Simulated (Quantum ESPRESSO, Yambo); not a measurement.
# CdSe (Cadmoselite): Bethe-Salpeter spectra with Yambo, part 2 of 3

Aim: follow the lowest exciton of CdSe (Cadmoselite) as the mesh is refined.

Quantum ESPRESSO 7.5 and Yambo 5.3.0; PBE and many-body steps on it, plane waves. Known limits of the many-body steps: not at the basis limit; mesh may overstate the screening; no spin-orbit coupling in some runs; coarse k mesh; bindings not settled in the k mesh.

So far. Step 4 (Screening and self-energy, 3×3×2 mesh, 209 bands …): The gap on the mesh goes from 0.70 eV to 1.28 eV, a correction of +0.58 eV. Step 5 (Empty states on the mesh, 3×3×2 mesh, 140 bands): On this mesh the gap is 0.588 eV.

The database entry behind the starting cell differs from later determinations by our own check (inner coordinate of an old entry), so it need not match the best structure at ambient conditions.

## (7) Excitons

Optical absorption needs the electron-hole interaction, solved here in a basis of vertical transitions on the mesh.

This step: Bethe-Salpeter equation on PBE with a scissors shift with spin-orbit coupling, plane waves, norm-conserving pseudopotentials.

The input, bse3.in:

```
optics
bss
bse
em1s
dipoles
rim_cut
RandQpts= 1000000
RandGvec= 1 RL
Chimod= "HARTREE"
BSKmod= "SEX"
BSEmod= "resonant"
BSSmod= "d"
BSENGexx= 20 Ry
BSENGBlk= 4 Ry
% BSEQptR
 1 | 1 |
%
% BSEBands
 77 | 92 |
%
% BEnRange
 0 | 3 | eV
%
% BDmRange
 0.1 | 0.1 | eV
%
BEnSteps= 61
% BLongDir
 1 | 0 | 0 |
%
% BndsRnXs
 53 | 140 |
%
NGsBlkXs= 4 Ry
% LongDrXs
 1 | 1 | 1 |
%
% KfnQP_E
 0.581 | 1.0 | 1.0 |
%
WRbsWF
FFTGvecs= 47 Ry
```

Launch:

```console
$ OMP_NUM_THREADS=2 mpirun -n 4 yambo -F bse3.in -J bse3 -C bse3 > bse3.log
```

The program printed:

```text
 Yambo, version 5.3.0

 [02] CORE Variables Setup
 =========================

  [... cell, symmetries and grids as in the set-up ...]

  [02.05] Energies & Occupations
  ==============================

  [X] === General ===
  [X] Electronic Temperature                        :  0.000000  0.000000 [eV K]
  [X] Bosonic    Temperature                        :  0.000000  0.000000 [eV K]
  [X] Finite Temperature mode                       : no
  [X] El. density                                   :  0.78285E+24 [cm-3]
  [X] Fermi Level                                   :  8.217941 [eV]

  [X] === Gaps and Widths ===
  [X] Conduction Band Min                           :  0.588029 [eV]
  [X] Valence Band Max                              :  0.000000 [eV]
  [X] Filled Bands                                  :   88
  [X] Empty Bands                                   :   89  140
  [X] Direct Gap                                    :  0.588029 [eV]
  [X] Direct Gap localized at k                     :  1
  [X] Indirect Gap                                  :  0.588029 [eV]
  [X] Indirect Gap between kpts                     :  1  1
  [X] Last valence band width                       :  1.800892 [eV]
  [X] 1st conduction band width                     :  3.687993 [eV]

 [03] Transferred momenta grid and indexing
 ==========================================

 [BZ sampling] Q-grid is User defined and/or read from the database

 IBZ Q-points                                      :   6
 BZ  Q-points                                      :  18

 K/Q-points units:
 rlu = crystal or reduced units; cc = cartesian coordinates; iku = interal k-units

 Q [1]          [rlu]:  0.000000  0.000000  0.000000
 Q [2]          [rlu]:  0.000000  0.000000 -0.500000
 Q [3]          [rlu]: -0.12136E-16  0.33333       0.0000
 Q [4]          [rlu]: -0.12136E-16  0.33333     -0.50000
 Q [5]          [rlu]:  0.333333  0.333333  0.000000
 Q [6]          [rlu]:  0.333333  0.333333 -0.500000

  [03.01] X + BSE indexes
  =======================

   [03.01.01] Sigma indexes
   ========================

 [04] Coloumb potential Random Integration (RIM)
 ===============================================

  [04.01] RIM initialization
  ==========================

  * Diagonal components only detected *

  8 x (sBL volume)        :  0.145330 [a.u.]
  sBZ random points       :  1000000
  Points outside the sBZ  :   7980387
  RL volume               :  0.326993 [a.u.]
  Integrated volume       :  0.327797 [a.u.]

  [04.02] RIM integrals
  =====================

  Gamma point sphere radius             :  0.095368 [a.u.]
  Points outside the sphere             :   800063
  [Int_sBZ(q=0) 1/q^2]*(Vol_sBZ)^(-1/3) =:  7.697419
                                 should be <:  7.795600

  Summary of Coulomb integrals for non-metallic bands |Q|[au] RIM/Bare

  Q [1] 0.100000E-4 0.987406 * Q [2] 0.236818 0.992990
  Q [3] 0.297619 1.087479 * Q [4] 0.380341 1.048230
  Q [5] 0.515491 1.031768 * Q [6] 0.567286 1.024597

 [05] External/Internal QP corrections
 =====================================

 [QP_apply] Action to be applied: USER defined scissor

  [05.01]  QP corrections report
  ==============================

  [K+QP] === General ===
  [K+QP] Electronic Temperature                     :  0.000000  0.000000 [eV K]
  [K+QP] Bosonic    Temperature                     :  0.000000  0.000000 [eV K]
  [K+QP] Finite Temperature mode                    : no
  [K+QP] El. density                                :  0.78285E+24 [cm-3]
  [K+QP] Fermi Level                                :  0.000000 [eV]

  [K+QP] === Gaps and Widths ===
  [K+QP] Conduction Band Min                        :  1.169029 [eV]
  [K+QP] Valence Band Max                           :  0.000000 [eV]
  [K+QP] Filled Bands                               :   88
  [K+QP] Empty Bands                                :   89  140
  [K+QP] Direct Gap                                 :  1.169029 [eV]
  [K+QP] Direct Gap localized at k                  :  1
[...]
[coarse-grid] Minimum Bare Gap        [ev]:  0.588029
  [coarse-grid] Minimum Gap Correction  [ev]:  0.581000

  Eqp @ K [1]
  -207.0483 -207.0483 -207.0483 -207.0483 -150.5211 -150.5211 -150.5211 -150.5211
  -144.6529 -144.6529 -144.6529 -144.6529 -144.6461 -144.6461 -144.6461 -144.6461
  -101.7252 -101.7252 -101.7252 -101.7252  -66.8354  -66.8354  -66.8353  -66.8353
  -61.01878 -61.01878 -61.01854 -61.01854 -61.01717 -61.01717 -61.01711 -61.01711
  -47.29921 -47.29921 -47.29919 -47.29919 -47.28911 -47.28911 -47.28910 -47.28910
  -46.40803 -46.40803 -46.40803 -46.40803 -46.39822 -46.39822 -46.39817 -46.39817
[...]
[... 6 further rows ...]
[...]
18.68286  18.68287  19.83151  19.83152
  Eqp @ K [2]
[...]
[... 6 further rows ...]
[...]
21.35563  21.35563  21.35563  21.35563
  Eqp @ K [3]
[...]
[... 6 further rows ...]
[...]
18.95240  18.97383  20.76662  20.91593
  Eqp @ K [4]
[...]
[... 6 further rows ...]
[...]
18.67837  18.67838  18.68612  18.68612
  Eqp @ K [5]
[...]
[... 6 further rows ...]
[...]
19.94327  19.94327  20.97874  20.97910
  Eqp @ K [6]
[...]
-7.585751 -7.585751 -7.523805 -7.523805 -7.502252 -7.502252 -7.427857 -7.427856
  -7.175992 -7.175992 -7.021424 -7.021424 -4.295591 -4.295590 -4.197844 -4.197844
     [... 6 further rows ...]
   17.43721  17.43721  17.50265  17.50265  18.46504  18.46504  18.46995  18.46995
   19.30230  19.30236  19.32012  19.32014

 [06] Dipoles
 ============

  [06.01] Setup: observables and procedures
  =========================================

  [WARNING] [x,Vnl] slows the Dipoles computation. To neglect it rename the ns.kb_pp file

  [WARNING] [r,Vnl^pseudo] included in position and velocity dipoles.

  [WARNING] In case H contains other non local terms, these are neglected

 [07] Static Dielectric Matrix
 =============================

 [WR./bse3//ndb.em1s]------------------------------------------------------------
  Brillouin Zone Q/K grids (IBZ/BZ)                :   6  18   6  18
  RL vectors                                       :   4079 [WF]
  Coulomb cutoff potential                         : none
  Electronic Temperature                           :  0.000000 [K]
  Bosonic    Temperature                           :  0.000000 [K]
  Static diel. fun.  energies                      : Perdew, Burke & Ernzerhof(X)+Perdew, Burke & Ernzerhof(C)
  wavefunctions                                    : Perdew, Burke & Ernzerhof(X)+Perdew, Burke & Ernzerhof(C)
  Global Gauge                                     : length
  X matrix size                                    :  111
  X band range                                     :   53  140
  X e/h energy range                               : -1.000000 -1.000000 [eV]
  X Time ordering                                  : T
  X Hxc Kernel                                     : HARTREE
  X Drude frequency                                :  0.000000  0.000000
  X poles                                          :  100.0000 [o/o]
  RL vectors in the sum                            :   4079
  [r,Vnl] included                                 : yes
  Field direction                                  :  0.577350E-5  0.577350E-5  0.577350E-5
  BZ energy Double Grid                            : no
  BZ energy DbGd points                            : 0
  BZ Q point size factor                           : -1.000000
  X Optical Averaged directions                    : none

 [08] Bethe Salpeter Equation driver
 ===================================

  [08.01] Bethe Salpeter Equation @q1
  ===================================

   [08.01.01] Transition pre-analysis @q1
   ======================================

   [08.01.02] Transition Groups build-up @q1
   =========================================

   [BSK] Transition groups (total):  12
   [BSK] Size (resonant):   864
   [BSK]         (total):   864
   [BSK] N. of matrices :  1

   [08.01.03] Loading Dipoles @q1
   ==============================

   [08.01.04] Independent Particles properties @q1
   ===============================================

   ==========================================================

   [BSE] Exchange components :  1141
   [BSE] Correlation components :   111   373

    [08.01.05.01] Screened interaction header I/O
    =============================================

    [08.01.05.02] Main kernel loop
    ==============================

    [08.01.05.03] Wave-Function Phases
    ==================================

    [BSE] WF phases found       :  25.00000 [o/o]

   [08.01.06] BSE solver(s) @q1
   ============================

   [08.01.07] Diago Solver @q1
   ===========================

 [11] Game Over & Game summary
```

Numbers from this step:

```
transitions in the window                                      : 864
direct gap of the transition levels                            : 1.169 eV
lowest state                                                   : 1.095 eV
first strong exciton (over a fiftieth of the strongest listed) : 1.100 eV
binding of the lowest state below the direct gap               : 0.07379 eV
Coulomb term of one mesh cell                                  : 0.06331 eV
```

The binding is 1.2 times the screened Coulomb term of one mesh cell (0.06 eV), so it is not shown settled.

The lowest state lies at 1.095 eV, 0.074 eV under the direct gap.

Lines within 3 meV are set at the lowest of them, and the highest group, which the list may cut short, is left out; lines within 3 meV are set at the lowest of them, and the highest group, which the list may cut short, is left out. Lines of the exciton spectrum (strongest = 100):

| position (eV) | lines merged | strength, relative |
| --- | --- | --- |
| 1.095 | 2 | 0.0 |
| 1.100 | 3 | 6.5 |
| 1.116 | 2 | 100 |
| 1.120 | 1 | 0.1 |
| 1.460 | 1 | 0.0 |
| 1.469 | 3 | 23 |
| 1.806 | 2 | 0.0 |
| 1.822 | 2 | 0.0 |
| 2.034 | 2 | 0.0 |
| 2.054 | 2 | 0.0 |

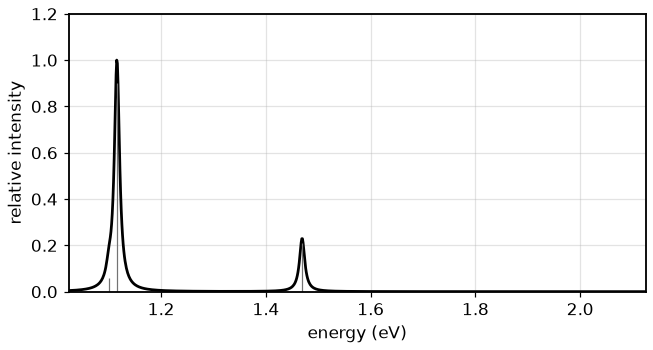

The exciton spectrum, broadened with Lorentzians of width 0.012 eV; bars mark the lines.

The ε₂ has structure finer than the step of the table below, so its rows give means over 0.2 eV, whole bins alone (the curve runs from 0 to 3 eV). Peaks (eV: height): BSE 1.10: 144; no electron-hole interaction 1.15: 133.

Field along x; broadening 0.1 eV; transition window only. Limits: finite bands, cutoff and mesh; mesh may overstate the screening; coarse k mesh; exciton not shown settled in the k mesh. The ε₂ by photon energy; means over each step:

| photon energy (eV) | BSE | no electron-hole interaction |
| --- | --- | --- |
| 0.2 | 2.00 | 1.66 |
| 0.4 | 3.20 | 2.57 |
| 0.6 | 6.00 | 4.58 |
| 0.8 | 15.4 | 10.5 |
| 1.0 | 73.5 | 43.1 |
| 1.2 | 92.4 | 105 |
| 1.4 | 38.7 | 35.3 |
| 1.6 | 20.2 | 23.3 |
| 1.8 | 6.25 | 6.95 |
| 2.0 | 3.33 | 3.35 |
| 2.2 | 2.33 | 2.19 |
| 2.4 | 2.05 | 1.75 |
| 2.6 | 2.43 | 1.71 |
| 2.8 | 5.27 | 2.26 |

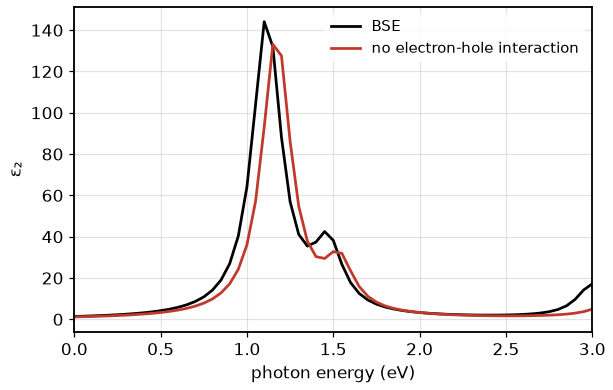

ε₂ against photon energy.

## (8) Empty states on the mesh, 3×3×4 mesh, 140 bands

This step: Quantum ESPRESSO 7.5; DFT, PBE with spin-orbit coupling, plane waves, norm-conserving pseudopotentials.

The input, pw.in:

```
&control
  calculation = 'nscf'
  prefix = 'x'
  outdir = 'o'
  pseudo_dir = 'pseudo'
/
&system
  ibrav = 0
  nat = 4
  ntyp = 2
  ecutwfc = 104.0
  nbnd = 140
  force_symmorphic = .true.
  noncolin = .true.
  lspinorb = .true.
/
&electrons
  conv_thr = 1e-9
  electron_maxstep = 80
  diago_full_acc = .true.
  diago_thr_init = 5e-6
/
ATOMIC_SPECIES
  Cd 112.41 Cd.upf
  Se 78.971 Se.upf
CELL_PARAMETERS angstrom
  4.3000000000 -0.0000000000 0.0000000000
  -2.1500000000 3.7239092363 0.0000000000
  0.0000000000 0.0000000000 7.0200000000
ATOMIC_POSITIONS crystal
  Cd 0.3333333333 0.6666666667 0.0000000000
  Cd 0.6666666667 0.3333333333 0.5000000000
  Se 0.3333333333 0.6666666667 0.3850000000
  Se 0.6666666667 0.3333333333 0.8850000000
K_POINTS automatic
  3 3 4 0 0 0
```

Launch:

```console
$ OMP_NUM_THREADS=1 mpirun -n 8 pw.x -nk 4 -in pw.in > pw.out
```

The program printed:

```text
[banner, memory and clock lines left out]
Program PWSCF v.7.5 starts

     Atomic positions and unit cell read from directory:
     o/x.save/

     Message from routine setup:
     using ibrav=0 with symmetry is DISCOURAGED, use correct ibrav instead

     bravais-lattice index     =            0
     lattice parameter (alat)  =       8.1258  a.u.
     unit-cell volume          =     758.5798 (a.u.)^3
     number of atoms/cell      =            4
     number of atomic types    =            2
     number of electrons       =        88.00
[...]
k = 0.0000 0.0000-0.3063 ( 13604 PWs)   bands (ev):

  -198.8304-198.8304-198.8304-198.8304-142.3032-142.3032-142.3032-142.3032
  -136.4349-136.4349-136.4349-136.4349-136.4282-136.4282-136.4282-136.4282
[...]
0.7575   0.7575   0.7575   0.7575   5.5323   5.5323   5.5323   5.5323
     [... 6 further rows ...]
    23.3840  23.3840  23.3840  23.3840  28.5382  28.5382  28.5382  28.5382
    28.9926  28.9926  28.9926  28.9926

          k = 0.0000 0.3849 0.0000 ( 13583 PWs)   bands (ev):

     [... further k-points ...]

     highest occupied, lowest unoccupied level (ev):     8.2179    8.8060

     XML data file, pseudopotentials, collected wavefunctions
```

Elapsed: 40 s, on 8 MPI ranks; peak memory 1.9 GiB.

This step gave:

```yaml
gap: 0.5880 eV
k_of_the_valence_top: 0, 0, 0
k_of_the_conduction_bottom: 0, 0, 0
least_direct_gap: 0.5880 eV
k_points_computed: 10
lowest_point_of_the_top_converged_band_above_the_valence_top: 18.11 eV
```

On this mesh the gap is 0.588 eV.

## (9) Conversion and set-up

This step: Yambo 5.3.0; conversion and set-up on PBE with spin-orbit coupling, plane waves, norm-conserving pseudopotentials.

Launch:

```console
$ (cd o/x.save; p2y > p2y.log; mv SAVE ../..); yambo > setup.log
```

The program printed:

```text
 Yambo, version 5.3.0

 [02] CORE Variables Setup
 =========================

  [02.01] Unit cells
  ==================

  Cell kind             :  HCP
  Atoms in the cell     :  Cd  Se
  number of Cd atoms    :  2
  number of Se atoms    :  2

  List of atomic masses
  Mass of Cd    :  112.4100
  Mass of Se    :  78.97100

  List of atomic coordinates    : [cc]
  Cd1       : -0.40629E-09   4.6914       0.0000      order 1
  Cd2       :  4.062911  2.345723  6.632939  order 2
  Se1       : -0.40629E-09   4.6914       5.1074      order 3
[...]
IBZ Q-points                                      :  10
 BZ  Q-points                                      :   36

 K/Q-points units:
 rlu = crystal or reduced units; cc = cartesian coordinates; iku = interal k-units

 Q [ 1]         [rlu]:  0.000000  0.000000  0.000000
 Q [ 2]         [rlu]:  0.000000  0.000000  0.250000
 Q [ 3]         [rlu]:  0.000000  0.000000 -0.500000
[...]
Q [ 8]         [rlu]:  0.333333  0.333333  0.250000
 Q [ 9]         [rlu]:  0.333333  0.333333 -0.500000
 Q [10]         [rlu]:  0.12136E-16 -0.33333      0.25000

  [03.01] X indexes
  =================

   [03.01.01] Sigma indexes
   ========================

 [06] Game Over & Game summary
```

## (10) k mesh (3×3×4)

This step: Bethe-Salpeter equation on PBE with a scissors shift with spin-orbit coupling, plane waves, norm-conserving pseudopotentials.

bse5.in is the same as bse3.in of step 7.

Launch:

```console
$ OMP_NUM_THREADS=2 mpirun -n 4 yambo -F bse5.in -J bse5 -C bse5 > bse5.log
```

The program printed:

```text
 Yambo, version 5.3.0

 [02] CORE Variables Setup
 =========================

  [... cell, symmetries and grids as in the set-up ...]

  [02.05] Energies & Occupations
  ==============================

  [X] === General ===
  [X] Electronic Temperature                        :  0.000000  0.000000 [eV K]
  [X] Bosonic    Temperature                        :  0.000000  0.000000 [eV K]
  [X] Finite Temperature mode                       : no
  [X] El. density                                   :  0.78285E+24 [cm-3]
  [X] Fermi Level                                   :  8.217941 [eV]

  [X] === Gaps and Widths ===
  [X] Conduction Band Min                           :  0.588029 [eV]
  [X] Valence Band Max                              :  0.000000 [eV]
  [X] Filled Bands                                  :   88
  [X] Empty Bands                                   :   89  140
  [X] Direct Gap                                    :  0.588029 [eV]
  [X] Direct Gap localized at k                     :  1
  [X] Indirect Gap                                  :  0.588029 [eV]
  [X] Indirect Gap between kpts                     :  1  1
  [X] Last valence band width                       :  1.800892 [eV]
  [X] 1st conduction band width                     :  3.687993 [eV]

 [03] Transferred momenta grid and indexing
 ==========================================

 [BZ sampling] Q-grid is User defined and/or read from the database

 IBZ Q-points                                      :  10
 BZ  Q-points                                      :   36

 K/Q-points units:
 rlu = crystal or reduced units; cc = cartesian coordinates; iku = interal k-units

 Q [ 1]         [rlu]:  0.000000  0.000000  0.000000
 Q [ 2]         [rlu]:  0.000000  0.000000  0.250000
[...]
X matrix size                                    :  111
  X band range                                     :   53  140
  X e/h energy range                               : -1.000000 -1.000000 [eV]
  X Time ordering                                  : T
  X Hxc Kernel                                     : HARTREE
  X Drude frequency                                :  0.000000  0.000000
  X poles                                          :  100.0000 [o/o]
  RL vectors in the sum                            :   4079
  [r,Vnl] included                                 : yes
  Field direction                                  :  0.577350E-5  0.577350E-5  0.577350E-5
  BZ energy Double Grid                            : no
  BZ energy DbGd points                            : 0
  BZ Q point size factor                           : -1.000000
  X Optical Averaged directions                    : none

 [08] Bethe Salpeter Equation driver
 ===================================

  [08.01] Bethe Salpeter Equation @q1
  ===================================

   [08.01.01] Transition pre-analysis @q1
   ======================================

   [08.01.02] Transition Groups build-up @q1
   =========================================

   [BSK] Transition groups (total):  20
   [BSK] Size (resonant):  1728
   [BSK]         (total):  1728
   [BSK] N. of matrices :  1

   [08.01.03] Loading Dipoles @q1
   ==============================

   [08.01.04] Independent Particles properties @q1
   ===============================================

   ==========================================================

   [BSE] Exchange components :  1141
   [BSE] Correlation components :   111   513

    [08.01.05.01] Screened interaction header I/O
    =============================================

    [08.01.05.02] Main kernel loop
    ==============================

    [08.01.05.03] Wave-Function Phases
    ==================================

    [BSE] WF phases found       :  31.25000 [o/o]

   [08.01.06] BSE solver(s) @q1
   ============================

   [08.01.07] Diago Solver @q1
   ===========================

 [11] Game Over & Game summary
```

Numbers from this step:

```yaml
transitions_in_the_window: 1728
direct_gap_of_the_transition_levels: 1.169 eV
lowest_state: 1.083 eV
first_strong_exciton_over_a_fiftieth_of_the_strongest_listed: 1.088 eV
binding_of_the_lowest_state_below_the_direct_gap: 0.08606 eV
coulomb_term_of_one_mesh_cell: 0.08478 eV
```

The binding is 1.0 times the screened Coulomb term of one mesh cell (0.08 eV), so it is not shown settled.

The lowest state lies at 1.083 eV, 0.086 eV under the direct gap.

[end of part 2 of 3]

[Paths, hosts, dates, memory and timing lines, banners, echoed tables and standing remarks are left out of the program output.]

[Logs are printed without paths, hosts, clocks, repeated set-up lines and the standing remarks that a program may print on its own settings, such as how far it seeks lower states.]

[Runs of the session that timed out or met a known fault of the program may be left out.]

[Hosts, paths, dates, database ids (printed as entryN), source tags and the programs' standing remarks are cut or masked in the printed files.]
